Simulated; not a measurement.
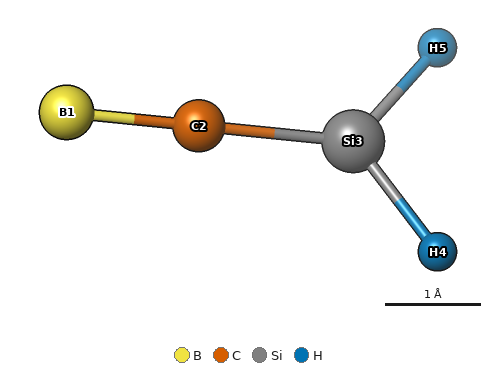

**Figure 1.** The structure (ball-and-stick view, seen at a tilt; atoms are numbered from 1 in the order of the input).

# Single-point calculation, with input and output: CH2BSi (charge −1)

The run: single-point calculation of CH2BSi, charge −1. Method and program: RKS PBE0-D4/def2-TZVPPD.

The geometry comes from this level: PBE0-D4/def2-TZVPD.

Input file:
```yaml
crystal:
  periodic: [false, false, false]
  atoms:
    - {symbol: B, position_ang: [-0.217431, -1.238943, 2.167825]}
    - {symbol: C, position_ang: [-0.094029, -0.534084, 0.932992]}
    - {symbol: Si, position_ang: [0.051084, 0.291077, -0.509307]}
    - {symbol: H, position_ang: [-0.440148, -0.145408, -1.860186]}
    - {symbol: H, position_ang: [0.700523, 1.627358, -0.731326]}
basis:
  gaussian: {orbitals: "def2-TZVPPD.json"}
total_charge: -1
hamiltonian: {xc: pbe0, dispersion: d4}
output: {orbitals: {seedname: orbitals}}
```

Command:
```bash
dft run in.yaml --threads 2 --pin off --events-out ev --progress --plain --max-ram 4352MiB
```

Output:
```
Functional definition: PBE0
  name "PBE0"
  cite "Adamo & Barone, J. Chem. Phys. 110, 6158 (1999) doi:10.1063/1.478522"
  cite "Perdew, Burke & Ernzerhof, Phys. Rev. Lett. 77, 3865 (1996) doi:10.1103/PhysRevLett.77.3865"
  parent pbe
  parameter a = 0.25
  parameter kappa = 0.804
  parameter beta = 0.06672455060314922
  exchange = (1 - a)*pbe_x(kappa = kappa, mu = beta*pi^2/3) + a*exact_x
  correlation = pbe_c(beta = beta)
779 factors; their error is unknown
mean field evaluation 1: about -9609.2537 eV, gradient 4.1e1 eV
mean field evaluation 2: about -9544.3983 eV, gradient 1.1e2 eV
mean field evaluation 4: about -9614.1985 eV, gradient 1.2e1 eV
mean field evaluation 8: about -9614.6528 eV, gradient 5.6e-2 eV
mean field -9614.67217554 eV, -353.3326853921 hartree, gradient 7.3e-5 eV, S^2 0.000000; 0 other end points of the search recorded, 0 dependent functions left out
reference -9614.67221004 eV, -353.3326866601 hartree; 14, 14 occupied and 142, 142 virtual orbitals, 779 factors
Total energy: -9614.78584600 eV, -353.3368627045 hartree
```

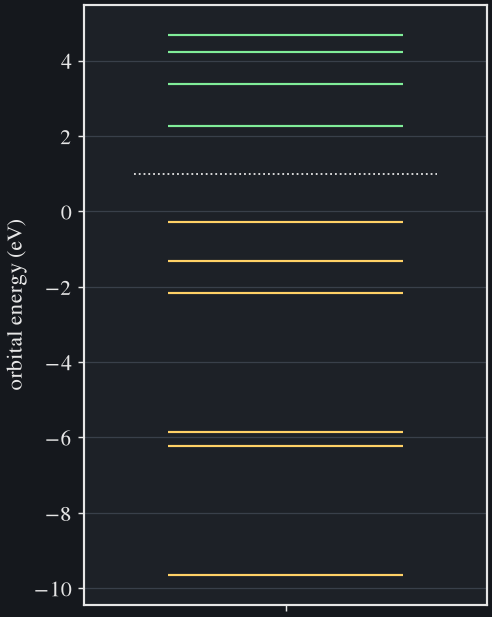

**Figure 2.** Orbital energies near the frontier; the dotted line parts filled from empty levels, and levels within 0.02 eV of each other stand side by side. Highest filled −0.28 eV, lowest empty 2.26 eV, 2.54 eV apart.

Key numbers:

```tsv
quantity	value
outcome	converged
total energy	−9614.7858 eV
mean-field energy	−9614.6722 eV
dispersion energy	−0.1136 eV
SCF solution under orbital rotations	stable
HOMO	−0.28 eV
LUMO	2.26 eV
hardware	2 threads of Arm Neoverse V1, 23 GiB of memory available, shared host
wall time	1.6 s (CPU time 3 s)
peak memory	0.24 GiB
```
